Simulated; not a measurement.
## Run report: CoBr2, single-point calculation

CoBr2, multiplicity 4, computed with UKS LC-wPBE with omega 0.2 1/bohr/def2-TZVP.

The geometry comes from this level: r2SCAN-D4/def2-TZVP.

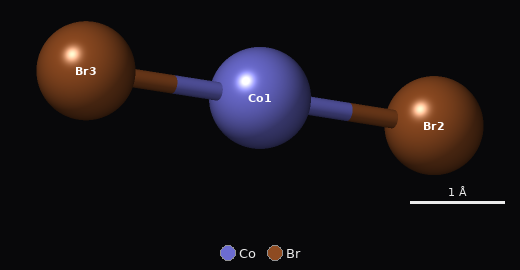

Fig. 1: The input geometry (ball-and-stick view, seen at a tilt; atoms are numbered from 1 in the order of the input). Sticks mark near contacts.

Input:
```yaml
crystal:
  periodic: [false, false, false]
  atoms:
    - {symbol: Co, position_ang: [0.000616, -0.001619, 0.000651]}
    - {symbol: Br, position_ang: [-1.437855, -1.069083, -1.307608]}
    - {symbol: Br, position_ang: [1.437239, 1.070702, 1.306967]}
basis:
  gaussian: {orbitals: def2-TZVP, initial_orbitals: start.molden}
magnetization: {spin_polarized: true, initial_magnetization: 3}
hamiltonian: {xc: {name: LC-wPBE, parameters: {omega: 0.2/bohr}}}
scf: {omitted_lower_state_checks: [starts]}
output: {orbitals: {seedname: orbitals}}
```

Launch command:
```bash
dft run in.yaml --threads 4 --pin off --events-out ev --progress --plain --max-ram 3916MiB
```

Output:
```
Functional definition: LC-wPBE
  name "LC-wPBE"
  cite "Vydrov & Scuseria, J. Chem. Phys. 125, 234109 (2006) doi:10.1063/1.2409292"
  cite "Heyd & Scuseria, J. Chem. Phys. 120, 7274 (2004) doi:10.1063/1.1668634"
  cite "Ernzerhof & Perdew, J. Chem. Phys. 109, 3313 (1998) doi:10.1063/1.476928"
  cite "Perdew, Burke & Ernzerhof, Phys. Rev. Lett. 77, 3865 (1996) doi:10.1103/PhysRevLett.77.3865"
  parent pbe
  parameter omega = 0.4/bohr
  exchange = pbe_x_sr(omega) + exact_x_lr(omega)
  correlation = pbe_c
  with omega = 0.2/bohr from the input
these checks for a lower state are left out or cut short: starts
1206 factors; their error is unknown
113 factors; integrals over basis functions are off by at most 4.6e-5 eV
mean field evaluation 1: about -177695.5839 eV, gradient 9.1e0 eV
mean field evaluation 2: about -177695.8162 eV, gradient 6.2e-1 eV
mean field evaluation 4: about -177695.7675 eV, gradient 4.9e-2 eV
mean field evaluation 8: about -177695.7675 eV, gradient 1.6e-5 eV
mean field -177695.76746683 eV, -6530.1990078888 hartree, gradient 4.9e-6 eV, S^2 3.759509; 0 other end points of the search recorded, 0 dependent functions left out
reference -177695.76746685 eV, -6530.1990078896 hartree; 50, 47 occupied and 91, 94 virtual orbitals, 1206 factors
Total energy: -177695.76746685 eV, -6530.1990078896 hartree
Checks for a lower state left out: starts
```

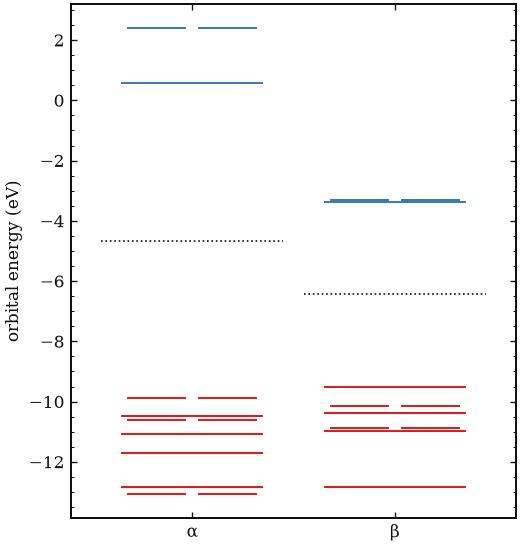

Fig. 2: Orbital energies near the frontier for α and β spins; the dotted line parts filled from empty levels, and levels within 0.02 eV of each other stand side by side. α: highest filled −9.89 eV, lowest empty 0.56 eV, 10.45 eV apart; β: highest filled −9.51 eV, lowest empty −3.37 eV, 6.14 eV apart.

Summary:

- outcome: converged
- total energy: −177695.7675 eV
- ⟨S²⟩: 3.760
- SCF solution under orbital rotations: stable
- HOMO (either spin): −9.51 eV
- LUMO (either spin): −3.37 eV
- hardware: 4 threads of Arm Neoverse V1, 23 GiB of memory available, shared host
- wall time: 9.5 s (CPU time 35 s)
- peak memory: 0.4 GiB
